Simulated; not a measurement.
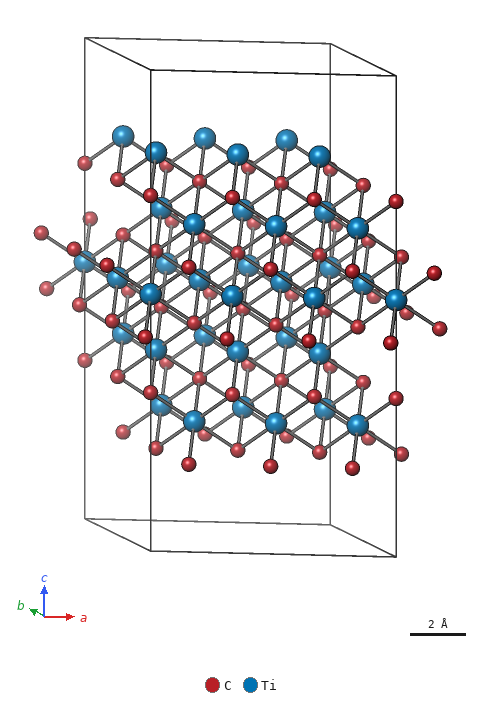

Fig. 1: The structure (ball-and-stick view of the 3 × 2 repeat of the cell, with the vacuum cut short, seen slightly off an axis; bonded neighbours outside the cell are drawn too). Near neighbours in the crystal (not all of them lie inside the picture): C has 3 Ti at 2.15 Å; Ti has 6 C at 2.15 Å; C has 6 Ti at 2.15 Å; Ti has 3 C at 2.15 Å.

Single-point calculation of TiC

The run: single-point calculation of TiC (slab, 10 atoms in the cell). Method and program: DFT PBEsol, scalar-relativistic, plane waves, PAW, no spin polarisation.

The structure derives from an entry of the Crystallography Open Database. It belongs to a series of runs on one base structure; here: preconditioner: none. Figures and captions count atoms from 1; the log counts them from 0 in places.

### Input file
```yaml
crystal:
  lattice:
    - [3.0358717278, 0.0, 0.0]
    - [-1.5179358639, 2.6291420389, 0.0]
    - [0.0, 0.0, 26.1545049867]
  atoms:
    - { symbol: C, position: [0.3333333333, 0.6666666667, 0.2867574823] }
    - { symbol: Ti, position: [0.6666666667, 0.3333333333, 0.3341447084] }
    - { symbol: C, position: [0.0, 0.0, 0.3815319346] }
    - { symbol: Ti, position: [0.3333333333, 0.6666666667, 0.4289191608] }
    - { symbol: C, position: [0.6666666667, 0.3333333333, 0.4763063869] }
    - { symbol: Ti, position: [0.0, 0.0, 0.5236936131] }
    - { symbol: C, position: [0.3333333333, 0.6666666667, 0.5710808392] }
    - { symbol: Ti, position: [0.6666666667, 0.3333333333, 0.6184680654] }
    - { symbol: C, position: [0.0, 0.0, 0.6658552916] }
    - { symbol: Ti, position: [0.3333333333, 0.6666666667, 0.7132425177] }
basis:
  ecutwfc: 420
kpoints:
  mp_grid: { grid: [12, 12, 1] }
hamiltonian:
  xc: pbesol
scf:
  occupations: { method: gaussian, width: 0.1 }
  mixing: { preconditioner: none, beta: 0.7 }
  max_iter: 74
output:
  forces: true
  stress: true
  eigenvalues: true
efield:
  axis: 3
  dipole_correction: true
  ramp_width: 0.04
```

Machine: 1 thread of AMD EPYC 7571, 32 GiB of memory available, shared host.

Command:
```bash
dft run input.yaml --threads 1 --pin off --max-ram 2560MiB --backend cpu --events-out ev --progress --plain --runs-dir out
```

### Output
```
Engine: dft, x86_64-unknown-linux-gnu
Pseudopotentials: kind: paw
Pseudopotential: C, paw, valence charge 4, recommended cutoff 420 eV (normal), C.paw
Pseudopotential: Ti, paw, valence charge 12, recommended cutoff 420 eV (normal), Ti.paw
Functional definition: PBEsol
  exchange = pbesol_x
  correlation = pbesol_c
Crystal: 10 atoms, lattice volume = 208.758 Å³
Basis set: ecut = 420 eV, 4011 PW (Γ), exchange–correlation on 48×48×360 points (8 copies of the dense FFT grid, shifted against one another)
Bands: 50, of which v1, the nominal top of the filled ones, is band 40 counted from 1 (39 counted from 0)
Symmetry: 6 space group operations
Space group: P3m1 (ITA 156), of the structure as read, at distance tolerance 5.9e-5 Å
k-points: 19 of 144 (time reversal used)
Non-local potential: C, projectors of the file, l = 0: 2, l = 1: 2, l = 2: 1
Non-local potential: Ti, projectors of the file, l = 0: 3, l = 1: 2, l = 2: 3, l = 3: 1
PAW form: soft (Blöchl's): semilocal exchange-correlation on the pseudo side does not see the compensation charge
PAW frozen core: C, regenerated for the run's functional, and the local potential with it (the file was generated under x = pbe(κ = 0.804, μ = 0.2195149727645171), c = pbe(β = 0.06672455060314922))
PAW frozen core: Ti, regenerated for the run's functional, and the local potential with it (the file was generated under x = pbe(κ = 0.804, μ = 0.2195149727645171), c = pbe(β = 0.06672455060314922))
PAW one-centre angular grid: C, 110 points (default); XC on 64 Gauss nodes
PAW one-centre angular grid: Ti, 590 points (default); XC on 64 Gauss nodes
Initial density: superposition of atomic densities (neutral atoms: chi_scale 0, normalization atom), corrected by the library's trained network
Initial wavefunctions: pseudopotential atomic-orbital guess
Functional: x = pbesol(κ = 0.804, μ = 0.12345679012345678), c = pbesol(β = 0.046)
SCF iter   1: F=—  HF=-13605.893469 eV  |F-HF|=—  |Δ(HF+E_count)|=         —  Δρ=8.92e-3  dr2=6.95e-1  ethr=1.77e-3  p=0.100 e·Å  D=8.63e-2 V/Å  ΔV_dip=-2.26 eV  dr2_dipole=1.39e-1  V_vac-E_F(+/−)=4.56/6.82 eV  ⟨swp⟩=6.8  Hψ=4222  notcnv=0
efield: sawtooth ramp at fractional position 0.9800 (placed from the atoms, in the widest stretch of the axis that holds none; the zero of the levels goes with the place), width 0.0400; the density the first Hamiltonian is built on has a dipole p = 0.100 e·Å; the dipole correction subtracts the counter field D = 8.63e-2 V/Å, which shifts the + side's vacuum level by -2.26 eV against the − side's; the planar-averaged density in the ramp window peaks in size at 5.1e-5 e/Å³
SCF iter   2: F=—  HF=-13640.733021 eV  |F-HF|=—  |Δ(HF+E_count)|=    3.48e1  Δρ=2.35e-1  dr2=3.83e3  ethr=8.69e-4  p=-0.296 e·Å  D=-2.57e-1 V/Å  ΔV_dip=6.71 eV  dr2_dipole=2.48e3  V_vac-E_F(+/−)=6.41/-0.30 eV  ⟨swp⟩=14.3  Hψ=6445  notcnv=0  defer=55  κ⁻¹=1.0e0(r=1)
SCF iter   3: F=—  HF=-13609.466413 eV  |F-HF|=—  |Δ(HF+E_count)|=    3.13e1  Δρ=6.48e-2  dr2=1.74e2  ethr=8.69e-4  p=0.160 e·Å  D=1.39e-1 V/Å  ΔV_dip=-3.63 eV  dr2_dipole=3.87e1  V_vac-E_F(+/−)=2.53/6.16 eV  ⟨swp⟩=8.5  Hψ=3270  notcnv=0  defer=49  κ⁻¹=5.8e-3(r=2)
SCF iter   4: F=—  HF=-13606.143739 eV  |F-HF|=—  |Δ(HF+E_count)|=    3.32e0  Δρ=2.69e-2  dr2=1.83e1  ethr=8.69e-4  p=0.094 e·Å  D=8.13e-2 V/Å  ΔV_dip=-2.13 eV  dr2_dipole=1.36e1  V_vac-E_F(+/−)=4.30/6.43 eV  ⟨swp⟩=6.5  Hψ=1998  notcnv=0  defer=72  κ⁻¹=1.2e-4(r=3)
SCF iter   5: F=—  HF=-13606.070025 eV  |F-HF|=—  |Δ(HF+E_count)|=   7.37e-2  Δρ=1.81e-2  dr2=1.05e1  ethr=8.69e-4  p=0.142 e·Å  D=1.23e-1 V/Å  ΔV_dip=-3.22 eV  dr2_dipole=9.07e0  V_vac-E_F(+/−)=4.09/7.31 eV  ⟨swp⟩=5.2  Hψ=1764  notcnv=0  defer=57  κ⁻¹=3.0e-5(r=4)
SCF iter   6: F=—  HF=-13605.878349 eV  |F-HF|=—  |Δ(HF+E_count)|=   1.92e-1  Δρ=5.52e-3  dr2=3.96e-1  ethr=8.69e-4  p=0.099 e·Å  D=8.60e-2 V/Å  ΔV_dip=-2.25 eV  dr2_dipole=6.80e-2  V_vac-E_F(+/−)=4.64/6.89 eV  ⟨swp⟩=4.8  Hψ=1631  notcnv=0  defer=66  κ⁻¹=4.3e-6(r=5)
SCF iter   7: F=—  HF=-13605.855868 eV  |F-HF|=—  |Δ(HF+E_count)|=   2.25e-2  Δρ=2.64e-3  dr2=1.29e-1  ethr=4.94e-4  p=0.095 e·Å  D=8.24e-2 V/Å  ΔV_dip=-2.16 eV  dr2_dipole=7.40e-2  V_vac-E_F(+/−)=4.64/6.80 eV  ⟨swp⟩=3.7  Hψ=1507  notcnv=0  defer=59  κ⁻¹=4.4e-7(r=6)
SCF iter   8: F=—  HF=-13605.854240 eV  |F-HF|=—  |Δ(HF+E_count)|=   1.63e-3  Δρ=2.11e-3  dr2=2.47e-2  ethr=1.61e-4  p=0.093 e·Å  D=8.02e-2 V/Å  ΔV_dip=-2.10 eV  dr2_dipole=3.69e-4  V_vac-E_F(+/−)=4.64/6.74 eV  ⟨swp⟩=2.1  Hψ=1287  notcnv=0  defer=58  κ⁻¹=3.1e-7(r=7)
SCF iter   9: F=—  HF=-13605.851819 eV  |F-HF|=—  |Δ(HF+E_count)|=   2.42e-3  Δρ=7.11e-4  dr2=6.50e-3  ethr=3.09e-5  p=0.093 e·Å  D=8.07e-2 V/Å  ΔV_dip=-2.11 eV  dr2_dipole=5.94e-4  V_vac-E_F(+/−)=4.63/6.74 eV  ⟨swp⟩=2.3  Hψ=1284  notcnv=0  defer=58  κ⁻¹=7.5e-8(r=8)
SCF iter  10: F=—  HF=-13605.851745 eV  |F-HF|=—  |Δ(HF+E_count)|=   7.45e-5  Δρ=6.50e-4  dr2=2.81e-3  ethr=8.13e-6  p=0.091 e·Å  D=7.87e-2 V/Å  ΔV_dip=-2.06 eV  dr2_dipole=8.16e-4  V_vac-E_F(+/−)=4.66/6.72 eV  ⟨swp⟩=2.2  Hψ=1183  notcnv=0  defer=58  κ⁻¹=5.1e-8(r=8)
SCF iter  11: F=—  HF=-13605.851494 eV  |F-HF|=—  |Δ(HF+E_count)|=   2.50e-4  Δρ=2.82e-4  dr2=1.26e-3  ethr=3.51e-6  p=0.091 e·Å  D=7.89e-2 V/Å  ΔV_dip=-2.06 eV  dr2_dipole=8.54e-4  V_vac-E_F(+/−)=4.65/6.71 eV  ⟨swp⟩=2.1  Hψ=1166  notcnv=0  defer=58  κ⁻¹=3.3e-7(r=8)
SCF iter  12: F=—  HF=-13605.851492 eV  |F-HF|=—  |Δ(HF+E_count)|=   2.44e-6  Δρ=1.74e-4  dr2=8.64e-4  ethr=1.58e-6  p=0.090 e·Å  D=7.81e-2 V/Å  ΔV_dip=-2.04 eV  dr2_dipole=6.23e-4  V_vac-E_F(+/−)=4.66/6.70 eV  ⟨swp⟩=2.0  Hψ=1123  notcnv=0  defer=58  κ⁻¹=1.4e-6(r=8)
SCF iter  13: F=—  HF=-13605.851474 eV  |F-HF|=—  |Δ(HF+E_count)|=   1.83e-5  Δρ=3.84e-5  dr2=3.54e-5  ethr=1.08e-6  p=0.090 e·Å  D=7.84e-2 V/Å  ΔV_dip=-2.05 eV  dr2_dipole=2.45e-5  V_vac-E_F(+/−)=4.65/6.70 eV  ⟨swp⟩=1.7  Hψ=1012  notcnv=0  defer=58  κ⁻¹=3.1e-7(r=8)
SCF iter  14: F=—  HF=-13605.851633 eV  |F-HF|=—  |Δ(HF+E_count)|=   1.59e-4  Δρ=3.56e-4  dr2=7.38e-3  ethr=4.43e-8  p=0.091 e·Å  D=7.86e-2 V/Å  ΔV_dip=-2.06 eV  dr2_dipole=3.30e-3  V_vac-E_F(+/−)=4.64/6.70 eV  ⟨swp⟩=3.2  Hψ=1648  notcnv=0  defer=58  κ⁻¹=8.2e-5(r=8)
SCF iter  15: F=—  HF=-13605.851517 eV  |F-HF|=—  |Δ(HF+E_count)|=   1.16e-4  Δρ=3.61e-5  dr2=8.11e-6  ethr=4.43e-8  p=0.090 e·Å  D=7.84e-2 V/Å  ΔV_dip=-2.05 eV  dr2_dipole=2.95e-6  V_vac-E_F(+/−)=4.65/6.70 eV  ⟨swp⟩=2.8  Hψ=1330  notcnv=0  defer=58  κ⁻¹=1.8e-5(r=8)
SCF iter  16: F=—  HF=-13605.851517 eV  |F-HF|=—  |Δ(HF+E_count)|=   5.28e-7  Δρ=1.40e-5  dr2=1.53e-6  ethr=1.01e-8  p=0.090 e·Å  D=7.84e-2 V/Å  ΔV_dip=-2.05 eV  dr2_dipole=3.45e-8  V_vac-E_F(+/−)=4.65/6.70 eV  ⟨swp⟩=2.0  Hψ=1241  notcnv=0  defer=58  κ⁻¹=1.3e-5(r=8)
SCF iter  17: F=—  HF=-13605.851517 eV  |F-HF|=—  |Δ(HF+E_count)|=   5.38e-8  Δρ=1.23e-5  dr2=1.60e-6  ethr=1.91e-9  p=0.090 e·Å  D=7.84e-2 V/Å  ΔV_dip=-2.05 eV  dr2_dipole=1.39e-7  V_vac-E_F(+/−)=4.65/6.70 eV  ⟨swp⟩=2.3  Hψ=1214  notcnv=0  defer=58  κ⁻¹=1.4e-5(r=8)
SCF iter  18: F=—  HF=-13605.851517 eV  |F-HF|=—  |Δ(HF+E_count)|=   1.14e-7  Δρ=6.16e-6  dr2=6.64e-7  ethr=1.91e-9  p=0.090 e·Å  D=7.84e-2 V/Å  ΔV_dip=-2.05 eV  dr2_dipole=4.09e-7  V_vac-E_F(+/−)=4.65/6.70 eV  ⟨swp⟩=2.0  Hψ=1133  notcnv=0  defer=58  κ⁻¹=3.2e-6(r=8)
SCF iter  19: F=—  HF=-13605.851517 eV  |F-HF|=—  |Δ(HF+E_count)|=   4.24e-9  Δρ=3.24e-6  dr2=1.06e-7  ethr=8.30e-10  p=0.090 e·Å  D=7.84e-2 V/Å  ΔV_dip=-2.05 eV  dr2_dipole=1.90e-8  V_vac-E_F(+/−)=4.65/6.70 eV  ⟨swp⟩=1.9  Hψ=1075  notcnv=0  defer=58  κ⁻¹=8.1e-7(r=8)
SCF iter  20: F=-13605.851517 eV  HF=-13605.851517 eV  |F-HF|=8.62e-8  |Δ(HF+E_count)|=  7.35e-10  Δρ=2.02e-6  dr2=5.42e-8  ethr=1.25e-10  p=0.090 e·Å  D=7.84e-2 V/Å  ΔV_dip=-2.05 eV  dr2_dipole=3.42e-8  V_vac-E_F(+/−)=4.65/6.70 eV  ⟨swp⟩=21.3  Hψ=5835  notcnv=0
SCF 1 converged in 20 iterations: F = -13605.851517 eV  dr2 = 5.42e-8
  greatest PAW one-centre occupation: 0.999 electrons in one spin orbital (limit 2), on the Ti atom at site 3 (counted from 0), in its partial waves of l = 0
```

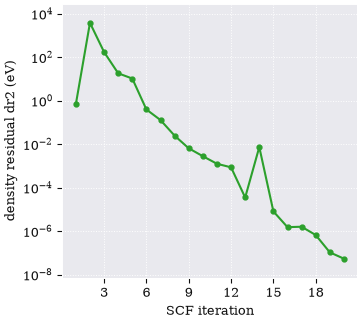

Fig. 2: Convergence of the self-consistent field: density residual dr2 against the SCF iteration. The residual falls unevenly and jumps up by a factor of two or more 2 times on the way down.

```
SCF converged after 20 iterations
Stability not checked: this state was not tested for a lower state beside it, because the mixer in use, unlike msr1, does not test its closes by its own steps (another_mixer; see scf.mixing.algorithm and scf.lower_state_search)
Free energy (F): -13605.851517 eV
Harris-Foulkes:  -13605.851517 eV  (|F-HF|=8.62e-8)
Internal energy: -13605.825313 eV  (E = F + TS)
E sigma→0 (E₀):  -13605.838415 eV
Entropy (-TS):   -0.026203 eV (-2.620 meV/atom)
Fermi energy:    4.292319 eV
Dipole field:    D = 0.078603 V/Å  (p = 0.090682 e·Å, saw-weighted, corrected)
Work function:   Φ+ = 4.6473 eV   Φ− = 6.7032 eV
Levels:          The Fermi level and band energies are counted from a zero that moves with the ramp; work functions are not
--- Per-component energies (eV) ---
  E_band       = -1372.391362
  E_kinetic    = 1801.307647
  E_local      = -91919.623543  (includes V_loc(G=0)·N_el)
  E_nonlocal   = 170.961955
  E_hartree    = 45181.568770
  E_xc         = -726.386144
  E_vxc        = -910.099252  (∫ρ·V_xc dr)
  E_paw        = -5581.949276  (= ΣΔE_a)
  E_vpaw       = -876.157410  (= ΣTr[D̂ρ^β])
  E_aug_tail   = 0.000711  (compensation charges beyond the density's cutoff)
  E_efield     = 0.003564  (sawtooth field / dipole correction)
  E_vefield    = -1.941271  (∫n·V_field dr)
  E_ewald      = 37467.488578
  E_core_change = 0.802424  (= ΣΔE_core)
  E_smearing   = -0.026203  (= −TS)
  E_closure    = -0.000000  (closes the sum)
  Σ components = -13605.851517   (vs F -13605.851517, Δ=0.00e0)
--- Forces (eV/Å), atoms counted from 1 ---
  atom   1  C      0.00000000     0.00000000     0.98898442
  atom   2  Ti     0.00000000     0.00000000    -0.80383117
  atom   3  C     -0.00000000     0.00000000    -0.41922223
  atom   4  Ti     0.00000000    -0.00000000     0.46033144
  atom   5  C     -0.00000000     0.00000000    -0.27171227
  atom   6  Ti     0.00000000    -0.00000000     0.29656325
  atom   7  C      0.00000000     0.00000000     0.04644686
  atom   8  Ti    -0.00000000     0.00000000    -0.47309218
  atom   9  C      0.00000000    -0.00000000     1.97807513
  atom  10  Ti    -0.00000000     0.00000000    -1.80263782
  max |Σ_I F_I| component: 9.46e-5 eV/Å
--- Stress (GPa, compression-positive) ---
       -1.883003       0.000000       0.000000
        0.000000      -1.883003       0.000000
        0.000000       0.000000      -3.136441
  P = ⅓ Tr σ = -2.3008 GPa (-23.008 kbar)
--- Band table (eV; the first three rows and the last of 19) ---
  k-point 0: bands = ["-52.4754", "-51.9264", "-51.8830", "-51.8439", "-51.5847", "-29.0124", "-28.5897", "-28.5897", "-28.5417", "-28.3560", "-28.1445", "-28.1159", "-28.1159", "-28.0713", "-28.0713", "-28.0455", "-28.0455", "-27.9385", "-27.8104", "-27.8104", "-8.0375", "-7.5036", "-6.6321", "-5.5723", "-4.6946", "-1.3374", "-0.1720", "1.3512", "1.4566", "1.4566", "1.9412", "1.9412", "2.7841", "2.7841", "2.8675", "3.8651", "3.8899", "3.8899", "4.4349", "4.9083", "4.9083", "5.5319", "5.5319", "5.5699", "5.5699", "5.8326", "6.1309", "6.1309", "6.6590", "6.7224"]
  k-point 1: bands = ["-52.4719", "-51.9220", "-51.8790", "-51.8410", "-51.5810", "-29.0071", "-28.6167", "-28.5957", "-28.5307", "-28.3531", "-28.1645", "-28.1315", "-28.1238", "-28.0936", "-28.0791", "-28.0719", "-28.0492", "-27.9349", "-27.8388", "-27.8166", "-7.8977", "-7.3816", "-6.5401", "-5.5252", "-4.7102", "-1.1981", "-0.1277", "1.1978", "1.4438", "1.5164", "1.9805", "1.9813", "2.3262", "2.7850", "3.0757", "3.3308", "3.8111", "3.9436", "4.1698", "4.6584", "4.8002", "5.0231", "5.2369", "5.5224", "5.7935", "5.9263", "6.2248", "6.2573", "6.7018", "6.7542"]
  k-point 2: bands = ["-52.4624", "-51.9100", "-51.8679", "-51.8329", "-51.5707", "-28.9928", "-28.6883", "-28.6119", "-28.5019", "-28.3522", "-28.2380", "-28.1866", "-28.1453", "-28.1422", "-28.1151", "-28.0992", "-28.0606", "-27.9329", "-27.9092", "-27.8337", "-7.4974", "-7.0376", "-6.2902", "-5.4136", "-4.7419", "-0.8060", "-0.0066", "0.8796", "1.3357", "1.6581", "1.7216", "1.9814", "2.0616", "2.4892", "2.7487", "2.9971", "3.3028", "3.5714", "3.9247", "4.2660", "4.5274", "4.7845", "5.2027", "5.4735", "5.7266", "5.8677", "6.3070", "6.3266", "6.8304", "6.8461"]
  k-point 18: bands = ["-52.4166", "-51.8516", "-51.8079", "-51.8016", "-51.5214", "-28.9232", "-28.8675", "-28.8470", "-28.4520", "-28.4516", "-28.4281", "-28.3712", "-28.3595", "-28.3318", "-28.2459", "-28.1826", "-28.1745", "-28.0974", "-28.0738", "-27.8874", "-5.2226", "-5.1749", "-5.0969", "-5.0354", "-3.9937", "-0.0513", "-0.0326", "-0.0120", "0.3419", "0.3739", "1.0341", "1.0672", "1.0988", "1.4661", "1.6565", "1.8874", "1.9312", "2.0811", "3.4549", "4.0339", "4.2450", "4.5932", "6.2735", "6.7590", "6.7755", "6.8329", "7.1116", "7.1607", "7.1970", "7.3817"]
```

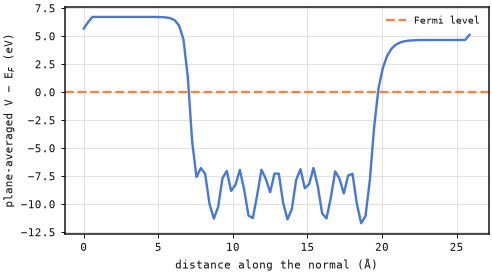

Fig. 3: Plane average of the electrostatic potential energy of an electron across the cell, from the Fermi level. The vacuum level lies 4.65 eV above the Fermi level on the upper side and 6.70 eV on the lower.

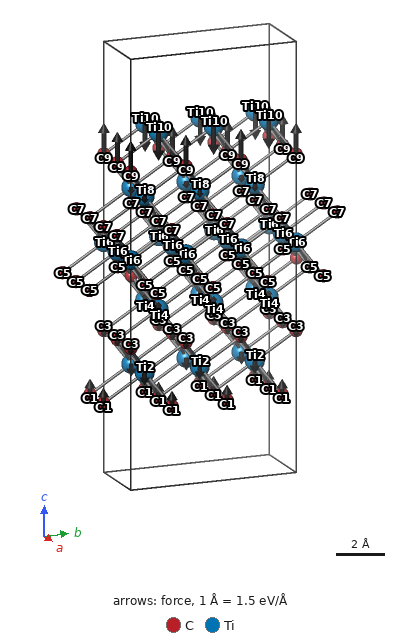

Fig. 4: Forces on the atoms as black arrows (ball-and-stick view of the 2 × 3 repeat of the cell, with the vacuum cut short, seen slightly off an axis; bonded neighbours outside the cell are drawn too; atoms are numbered from 1 in the order of the input); the smallest are left out. The largest act on C9 (1.98 eV/Å); Ti10 (1.80 eV/Å); C1 (0.99 eV/Å); Ti2 (0.80 eV/Å). The geometry is not a stationary point of this energy.

### Summary

```csv
quantity,value
outcome,converged
electrons treated,80
free energy,−13605.8515 eV
"work function, top face",4.65 eV
"work function, bottom face",6.70 eV
Fermi energy,4.292 eV
gap on the k-point mesh,none (metallic)
work function (upper face),4.65 eV
largest force (length of the vector),1.978 eV/Å
wall time,1.9 min
peak memory,0.51 GiB
```
